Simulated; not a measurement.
# Formation energy and levels of the substitutional impurity Pt_Li in LiF (Fm-3m)

Aim: at which Fermi levels does Pt_Li in LiF (Fm-3m) change its charge? The model is a cell of 54 host atoms with 1 Li taken out and 1 Pt put in.

Method: place-levels on PBEsol runs: charge-transition levels and formation energies with image-charge correction and potential alignment at the atomic sites; PAW set soft_1.

**1. The structure**

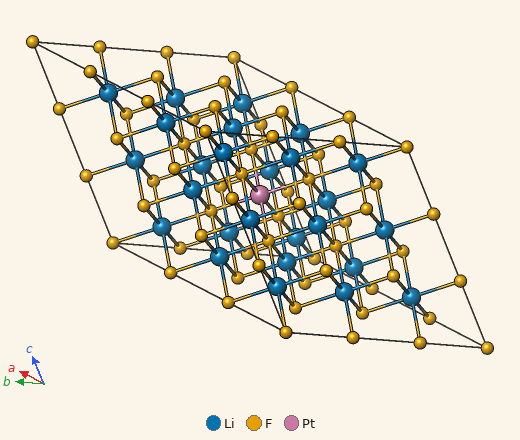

The cell as given, from a free direction (lithium blue, fluorine orange, platinum pink). Bonds to atoms that aren't drawn are left out. Some periodic images of atoms are drawn too.

The cell holds 54 atoms: 26 Li, 27 F and 1 Pt. Cell: a = 8.499 Å, b = 8.499 Å, c = 8.499 Å, α = 60.0°, β = 60.0°, γ = 60.0°. It derives from LiF (space group Fm-3m). Nearest the centre at fractional (0.667, 0.667, 0.333): Pt51 at 0.00 Å, F28 at 2.00 Å, F34 at 2.00 Å, F32 at 2.00 Å, F44 at 2.00 Å, F46 at 2.00 Å, F50 at 2.00 Å, Li13 at 2.83 Å.

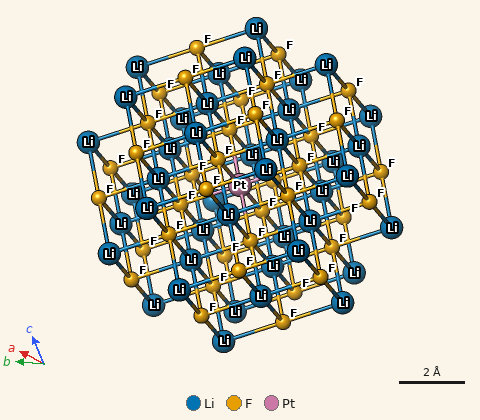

The atoms within 5 Å of the centre.

Known beforehand: the electronic dielectric constant, 2.09, and the static one, 9.46, from a response run on this crystal (DFPT, PBEsol) at that run's own cell.

The cell's shortest repeat is 8.5 Å.

**2. The runs of each charge state**

A transition level is the Fermi level at which two charge states cost the same, so each charge needs its own total energy, at its own relaxed structure.

Each atom starts 0.05 Å or so off its site in a random direction: a symmetric start keeps its symmetry, and would miss off-centre moves and Jahn–Teller distortions. Forces are taken at one point at (¼, ¼, ¼). The cell holds 1 electron more than the neutral one, with a uniform background that keeps it neutral on the whole.

The sampling was tested on the host first: at the k-points planned (1x1x1 shifted 0.25 0.25 0.25) its energy lies 0.006 eV an atom from the dense-mesh value, under the bound of 0.02 eV set for this test; that bounds the host's error, not the defect's.

One state's input; the others differ in charge, spin, start and seed, and in occupations where the table says so.

The input, qm1.relax_smeared/input.yaml:

```yaml
crystal:
  lattice:
    - [0.0, 6.00988155, 6.00988155]
    - [6.00988155, 0.0, 6.00988155]
    - [6.00988155, 6.00988155, 0.0]
  atoms:
    - { symbol: Li, position: [0.0, 0.0, 0.0] }
    - { symbol: F, position: [0.16666667, 0.16666667, 0.16666667] }
[... 6 atom lines left out ...]
    - { symbol: Li, position: [0.0, 0.33333333, 0.33333333] }
[... 3 atom lines left out ...]
    - { symbol: Li, position: [0.0, 0.66666667, 0.0] }
[... 1 atom line left out ...]
    - { symbol: Li, position: [0.0, 0.66666667, 0.33333333] }
[... 5 atom lines left out ...]
    - { symbol: Li, position: [0.33333333, 0.0, 0.33333333] }
[... 6 atom lines left out ...]
    - { symbol: F, position: [0.5, 0.5, 0.5] }
[... 3 atom lines left out ...]
    - { symbol: F, position: [0.5, 0.83333333, 0.16666667] }
    - { symbol: Li, position: [0.33333333, 0.66666667, 0.33333333] }
    - { symbol: F, position: [0.5, 0.83333333, 0.5] }
    - { symbol: Li, position: [0.33333333, 0.66666667, 0.66666667] }
[... 1 atom line left out ...]
    - { symbol: Li, position: [0.66666667, 0.0, 0.0] }
[... 1 atom line left out ...]
    - { symbol: Li, position: [0.66666667, 0.0, 0.33333333] }
    - { symbol: F, position: [0.83333333, 0.16666667, 0.5] }
[... 3 atom lines left out ...]
    - { symbol: F, position: [0.83333333, 0.5, 0.16666667] }
    - { symbol: Li, position: [0.66666667, 0.33333333, 0.33333333] }
    - { symbol: F, position: [0.83333333, 0.5, 0.5] }
    - { symbol: Li, position: [0.66666667, 0.33333333, 0.66666667] }
[... 1 atom line left out ...]
    - { symbol: Li, position: [0.66666667, 0.66666667, 0.0] }
    - { symbol: F, position: [0.83333333, 0.83333333, 0.16666667] }
    - { symbol: Pt, position: [0.66666667, 0.66666667, 0.33333333] }
[... 1 atom line left out ...]
    - { symbol: Li, position: [0.66666667, 0.66666667, 0.66666667] }
    - { symbol: F, position: [0.83333333, 0.83333333, 0.83333333] }
  host:
    repeats: [3, 3, 3]
    atoms:
      - { symbol: Li, position: [0.0, 0.0, 0.0] }
      - { symbol: F, position: [0.5, 0.5, 0.5] }
total_charge: -1
basis:
  ecutwfc: 420
  xc_grid: 2
hamiltonian:
  xc: pbesol
  pseudopotentials: { kind: paw, paw: { folder: soft_1 }, xc_functional: pbe }
kpoints:
  mp_grid: { grid: [1, 1, 1], shift: [0.25, 0.25, 0.25] }
scf:
  occupations: { method: fermi_dirac, width: 0.01 }
  max_iter: 100
output:
  forces: true
  charged_corrections:
    epsilon: 2.09
    static_epsilon: 9.46
    defect_position: [0.666667, 0.666667, 0.333333]
relax:
  f_tol: 0.02
  max_steps: 80
  random_displacement: { amplitude: 0.05, seed: 7997 }
checkpoint:
  write: "../qm1.relax_smeared.run"
  compress: false
  write_wavefunctions: true
  write_every: 100000
```

On the command line:

```console
$ dft run input.yaml --threads 4 --pin off --max-ram 7536MiB --backend cpu --events-out ev --progress --plain --runs-dir out
```

The relaxed structure is kept and the sampling changed to a 2×2×2 shifted mesh.

The run of this state that the levels use, under PBEsol:

The input, qm1.point/input.yaml:

```yaml
crystal:
  checkpoint: "../qm1.relax_smeared.run"
  host: checkpoint
total_charge: -1
basis:
  ecutwfc: 420
  xc_grid: 2
hamiltonian:
  xc: pbesol
  pseudopotentials: { kind: paw, paw: { folder: soft_1 }, xc_functional: pbe }
kpoints:
  mp_grid: { grid: [2, 2, 2], shift: [0.5, 0.5, 0.5] }
scf:
  occupations: { method: fermi_dirac, width: 0.01 }
  max_iter: 100
output:
  forces: true
  eigenvalues: true
  charged_corrections:
    epsilon: 2.09
    static_epsilon: 9.46
    defect_position: [0.666667, 0.666667, 0.333333]
  eigenstates: { localisation: true }
  populations: true
  band_densities: [{ bands: [v1, v1] }, { bands: [c1, c1] }]
  write_density: true
  write_potential: true
  volumetric_format: npy
checkpoint:
  read: "../qm1.relax_smeared.run"
  write: "../qm1.point.run"
  compress: false
  write_wavefunctions: false
  write_every: 100000
```

Relaxations under PBEsol at one point at (¼, ¼, ¼); times on 4 threads of Arm Neoverse V1, shared host:

| charge | moment (μB) | occupations | outcome | steps | largest displacement against the far atoms (Å) | time |
| --- | --- | --- | --- | --- | --- | --- |
| −1 | 0 | fixed | not converged | - | - | 23 s |
| −1 | 0 | fermi-dirac | converged | 12 | 0.48 | 53 s |
| 0 | 1 | fixed | converged | 8 | 0.47 | 71 s |
| +1 | 0 | fixed | not converged | 2 | - | 43 s |
| +1 | 0 | fermi-dirac | converged | 9 | 0.47 | 42 s |
| −1 | 2 | fixed | converged | 11 | 0.49 | 90 s |
| +1 | 2 | fixed | converged | 5 | 0.15 | 34 s |

Single points under PBEsol at a 2×2×2 shifted mesh; times on 4 threads of Arm Neoverse V1, shared host:

| charge | moment (μB) | occupations | outcome | time |
| --- | --- | --- | --- | --- |
| −1 | 0 | fermi-dirac | converged | 28 s |
| 0 | 1 | fermi-dirac | converged | 55 s |
| +1 | 0 | fermi-dirac | converged | 26 s |
| −1 | 2 | fermi-dirac | converged | 54 s |
| +1 | 2 | fermi-dirac | converged | 58 s |

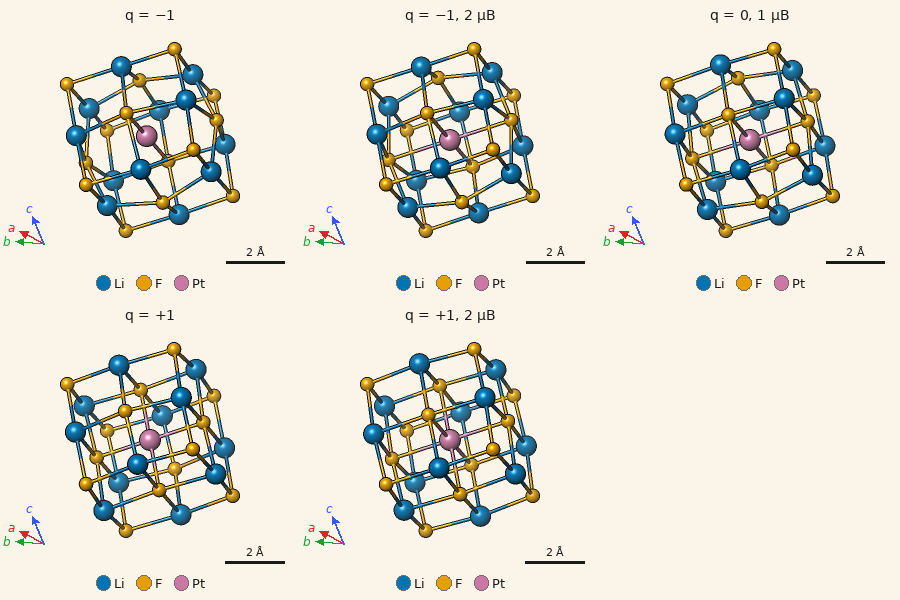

The structures near the centre after relaxation with PBEsol, by charge.

Distances (Å) from Pt51 to the nearest atoms after relaxation with PBEsol:

| charge | moment (μB) | 1. | 2. | 3. | 4. | 5. | 6. |
| --- | --- | --- | --- | --- | --- | --- | --- |
| −1 | 0 | F 1.96 | F 2.16 | F 2.50 | F 2.50 | F 2.50 | F 2.50 |
| −1 | 2 | F 2.30 | F 2.30 | F 2.30 | F 2.31 | F 2.49 | F 2.49 |
| 0 | 1 | F 2.15 | F 2.15 | F 2.16 | F 2.16 | F 2.47 | F 2.47 |
| +1 | 0 | F 1.99 | F 1.99 | F 1.99 | F 1.99 | F 2.47 | F 2.47 |
| +1 | 2 | F 2.16 | F 2.16 | F 2.16 | F 2.16 | F 2.16 | F 2.16 |

**3. Placing the levels, PBEsol**

A charged cell interacts with its images and the background, and its potential has another zero than the host's. place-levels removes the first by a point-charge model, screened by the static dielectric constant since the ions have relaxed around the charge, and the second by comparing potentials at atoms far from the defect.

The host is a run of the defect-free crystal in the same cutoffs, grids and k-points, so that basis and sampling errors cancel in part in the differences. The host is run in a cell of 2 atoms on a matching mesh. Its band edges are searched through the zone by a band path, so the gap is smaller than, or equal to, that on the mesh. Chemical potentials are energies per atom of Li (bcc) and Pt (fcc), run with the same functional and cutoff.

The input, levels.point.yaml:

```yaml
host:
  run: host.point.run
states: [qm1.point.run, q0_M1.point.run, qp1.point.run, qm1_M2.point.run, qp1_M2.point.run]
geometry_from:
  qm1.point.run: qm1.relax_smeared.run
  q0_M1.point.run: q0_M1.relax.run
  qp1.point.run: qp1.relax_smeared.run
  qm1_M2.point.run: qm1_M2.relax.run
  qp1_M2.point.run: qp1_M2.relax.run
chemical_potentials:
  Li:
    energy: -202.997011
    dataset: <sha256 of the dataset>
  Pt:
    energy: -12385.388037
    dataset: "<sha256 of the dataset>"
epsilon: 2.09
static_epsilon: 9.46
vertical:
  - { from: qm1.point.run, to: qm1.point_neutral.run }
  - { from: qp1.point.run, to: qp1.point_neutral.run }
  - { from: qm1_M2.point.run, to: qm1_M2.point_neutral.run }
  - { from: qp1_M2.point.run, to: qp1_M2.point_neutral.run }
```

On the command line:

```console
$ dft place-levels levels.point.yaml -- --threads 4 --pin off --max-ram 7536MiB
```

Numbers of over 12 decimals in the logs are rounded to 6 here.

Log:

```text
[... repeated set-up lines and file paths are left out, and long positions are rounded to six places ...]
(+1/0) 4.187 eV above the valence edge, 4.871 eV under the conduction edge
(0/-1) 5.578 eV above the valence edge, 3.480 eV under the conduction edge
formation energy of charge +1: +5.236 eV with the Fermi level at the valence edge
formation energy of charge 0: +9.423 eV with the Fermi level at the valence edge
formation energy of charge -1: +15.001 eV with the Fermi level at the valence edge
vertical -1 to 0: no energy, since no alignment is typed
  the change from vertical[0].from (qm1.point.run) to vertical[0].to (qm1.point_neutral.run): by its potential at epsilon 2.09 it stands at 0.629 0.706 0.370, with an rms radius of about 1.8 Å (1.0 1.0 1.0 Å across the planes of the cell's vectors); [...]
vertical +1 to 0: no energy, since no alignment is typed
  the change from vertical[1].from (qp1.point.run) to vertical[1].to (qp1.point_neutral.run): by its potential at epsilon 2.09 it stands at 0.667 0.667 0.333, with an rms radius of about 1.7 Å (1.0 1.0 1.0 Å across the planes of the cell's vectors); [...]
vertical -1 to 0: no energy, since no alignment is typed
  the change from vertical[2].from (qm1_M2.point.run) to vertical[2].to (qm1_M2.point_neutral.run): by its potential at epsilon 2.09 it stands at 0.667 0.667 0.333, with an rms radius of about 2.0 Å (1.2 1.2 1.2 Å across the planes of the cell's vectors); [...]
vertical +1 to 0: no energy, since no alignment is typed
  the change from vertical[3].from (qp1_M2.point.run) to vertical[3].to (qp1_M2.point_neutral.run): by its potential at epsilon 2.09 it stands at 0.666 0.667 0.333, with an rms radius of about 1.7 Å (1.0 1.0 1.0 Å across the planes of the cell's vectors); [...]
  edges by pbesol, gap 9.057 eV; the host is sampled to repeats of 17.00 Å
  the defect's cells are sampled to repeats of 17.00 Å, like sampling
  charge +1: -39355.3052 eV with its correction of +1.094 eV, at epsilon 9.46, aligned at sites: +0.8039 eV, mean over 21 atomic sites at or beyond 4.25 Å from the defect at [0.6667, 0.6667, 0.3333], with +0.000000 for the charge's moments and without [...]
  charge 0: +0.000 eV for its dipole among its images, +0.000 omitted
  charge -1: -39343.5477 eV with its correction of -0.468 eV, at epsilon 9.46, aligned at sites: +0.7586 eV, mean over 21 atomic sites at or beyond 4.25 Å from the defect at [0.6667, 0.6667, 0.3333], with +0.000000 for the charge's moments and without [...]
  charge +1: states[2] (qp1.point.run) stands 0.015 eV higher, with a moment of 0.00 μB against 2.00
  charge -1: states[3] (qm1_M2.point.run) stands 1.019 eV higher, with a moment of 2.00 μB against 0.00
  of states[4] (qp1_M2.point.run): its alignment with the host at atomic sites is doubtful: the cell is too small to show whether the defect's potential has decayed: take a larger one
  of states[1] (q0_M1.point.run): its alignment with the host at atomic sites is doubtful: the cell is too small to show whether the defect's potential has decayed: take a larger one
  of states[0] (qm1.point.run): its alignment with the host at atomic sites is doubtful: the cell is too small to show whether the defect's potential has decayed: take a larger one; [...]
  of states[2] (qp1.point.run): its alignment with the host at atomic sites is doubtful: the cell is too small to show whether the defect's potential has decayed: take a larger one
  of states[3] (qm1_M2.point.run): its alignment with the host at atomic sites is doubtful: the cell is too small to show whether the defect's potential has decayed: take a larger one; [...]
  of vertical[2].from (qm1_M2.point.run): its moments are held at its close (magnetization.spin_locking), by a field of 0.288 eV a Bohr magneton, and its energy and levels are of the state that this holds: a run that lets them go can end lower; [...]
  of vertical[2].to (qm1_M2.point_neutral.run): it set out from the moments of a save, which an earlier run chose (saved_moments_taken)
  vertical[3].to (qp1_M2.point_neutral.run): levels filled in part (TS 0.010 eV): its energy is of no whole electron's
  of vertical[3].to (qp1_M2.point_neutral.run): it set out from the moments of a save, which an earlier run chose (saved_moments_taken)
```

Elapsed: 0.55 s, on 4 threads of Arm Neoverse V1, shared host.

Levels between the charges placed, in eV above the valence top:

```csv
,gap (eV),(+1/0),(0/−1)
PBEsol,9.06,4.19,5.58
```

Corrections by state:

| charge | moment (μB) | image terms and alignment (eV) | band filling (eV) | ε used | over the lowest of its charge, as the program ranks them, band filling apart (eV) |
| --- | --- | --- | --- | --- | --- |
| +1 | 2.0 | 1.094 | - | 9.46 | 0.000 |
| 0 | 1.0 | 0.000 | - | - | 0.000 |
| −1 | 0.0 | -0.468 | - | 9.46 | 0.000 |
| +1 | 0.0 | 1.081 | - | 9.46 | 0.015 |
| −1 | 2.0 | -0.485 | - | 9.46 | 1.019 |

The charged structures listed were also run neutral, and place-levels reads from each pair, by the potential or the spins, how wide the charge is by which they differ; that can be the carrier of either run.

```csv
charge,rms radius (Å),spread where it is widest against the cell (Å),wide from (Å),reading
+1,1.7,0.98,1.20,narrow
−1,1.8,1.03,1.20,narrow
```

The neutral runs of these pairs need not share the spin of the lowest neutral state, and very wide values only mean spread over the cell.

From the program's caveats on the states, each cut to its opening words:

- charge +1 (2 μB), 0 (1 μB), −1, +1, −1 (2 μB): its alignment with the host at atomic sites is doubtful: the cell is too small to show whether the defect's potential has decayed: take a larger one
- charge −1: the far atoms show a dipole or second moment of the defect's charge, for which the correction takes or leaves out 0.67 eV: further moments aren't read, and the [...]
- charge −1 (2 μB): its moments are held at its close (magnetization.spin_locking), by a field of 0.288 eV a Bohr magneton, and its energy and levels are of the state that this [...]

The host's formation energy from the elements is -2.957 eV per atom; it sets how far the chemical potentials can move.

Limit set by the element alone; other compounds of these elements are not counted. Chemical potentials from the elements' reference states: F 0.00 eV, Li -5.91 eV, Pt 0.00 eV. Formation energy by charge state (F-rich; gap 9.06 eV):

| charge | at valence top (eV) | at conduction bottom (eV) | correction included (eV) |
| --- | --- | --- | --- |
| +1 | -0.68 | 8.38 | 1.09 |
| 0 | 3.51 | 3.51 | 0.00 |
| −1 | 9.09 | 0.03 | -0.47 |

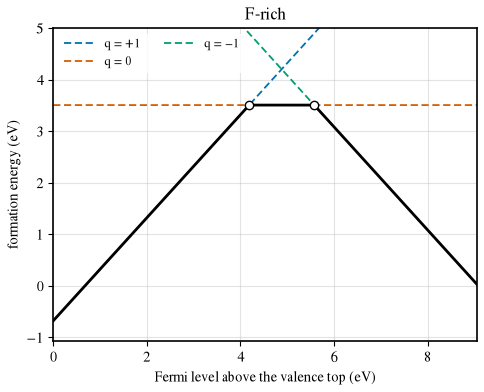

Formation energy against Fermi level; the thick line follows the lowest charge state and circles mark the transition levels.

Limit set by the element alone; other compounds of these elements are not counted. Chemical potentials from the elements' reference states: Li 0.00 eV, F -5.91 eV, Pt 0.00 eV. Formation energies (Li-rich), with the Fermi level at the valence top and at the conduction bottom (gap 9.06 eV):

```csv
charge,at valence top (eV),at conduction bottom (eV),correction included (eV)
+1,5.24,14.29,1.09
0,9.42,9.42,0.00
−1,15.00,5.94,-0.47
```

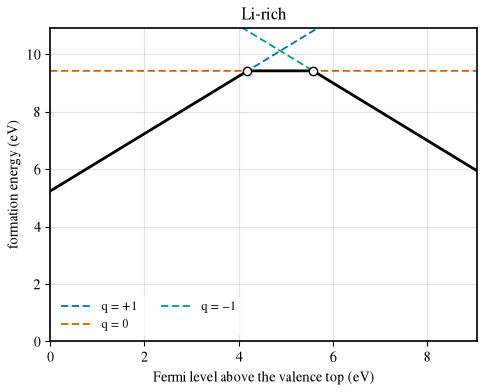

Formation energy against Fermi level; the thick line follows the lowest charge state and circles mark the transition levels.

The charge transition levels (eV, zero at the valence-band top of the host):

```
       conduction bottom  valence top
Pt_Li               9.06         0.00
```

```csv
,level,energy (eV)
Pt_Li,(+1/0),4.19
Pt_Li,(0/−1),5.58
```

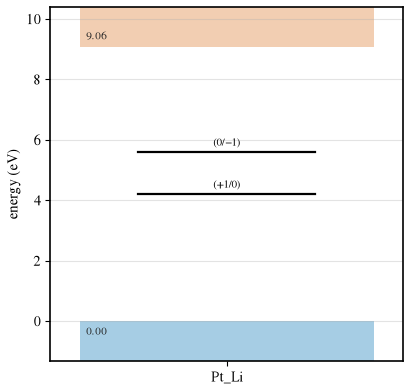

Charge transition levels. Shaded: valence and conduction bands.

**4. Summary of results**

```
gap of the host                                                          : 9.06 eV (PBEsol)
level (plus 1/0)                                                         : 4.19 eV above the valence top
level (0/minus 1)                                                        : 5.58 eV above the valence top
lowest of the charges placed, just above the valence top (0.02 eV)       : +1
lowest of the charges placed, just below the conduction bottom (0.02 eV) : −1
lowest formation energy at mid-gap of the charges run, F-rich            : 3.51 eV
lowest formation energy at mid-gap of the charges run, Li-rich           : 9.42 eV
```

**Reading.** Of the charges placed (−1, 0 and +1), the lowest changes at 4.19 eV (+1/0) and 5.58 eV (0/−1) above the valence top, in a gap of 9.06 eV. Charges above +1 and below −1 were not placed, so these runs say nothing of levels that involve them. States placed: +1 at 2 μB and 0 μB; 0 at 1 μB; −1 at 0 μB and 2 μB. Other spin states or structures, where not listed, weren't placed. Pt is taken at its element; compounds, which aren't counted here, bound the chemical potentials and would shift these formation energies. The program doubts the alignment of potentials for at least one state, a sign that the cell is small. What this leaves open: the images are only 8.5 Å apart; PBEsol makes the gap too small and tends to spread out bound carriers; where a gas molecule sets a chemical potential or the host's formation energy, its binding is uncorrected; spin–orbit coupling, which can matter with heavy atoms, is left out.

[Logs are printed without paths, hosts, clocks, repeated set-up lines and the standing remarks that a program may print on its own settings, such as how far it seeks lower states.]

[Hosts, paths, dates, database ids (printed as entryN), source tags and the programs' standing remarks are cut or masked in the printed files.]

[Where a table of states has a column of steps, it counts the stored structures, which are thinned; the runs took as many ionic steps or more.]

[A defect's name tells the site on which it was built; relaxed atoms can leave that site.]

[For some hosts the program warned that the k-mesh of the response run may be too coarse for force constants and the static dielectric constant; such warnings are not shown here.]
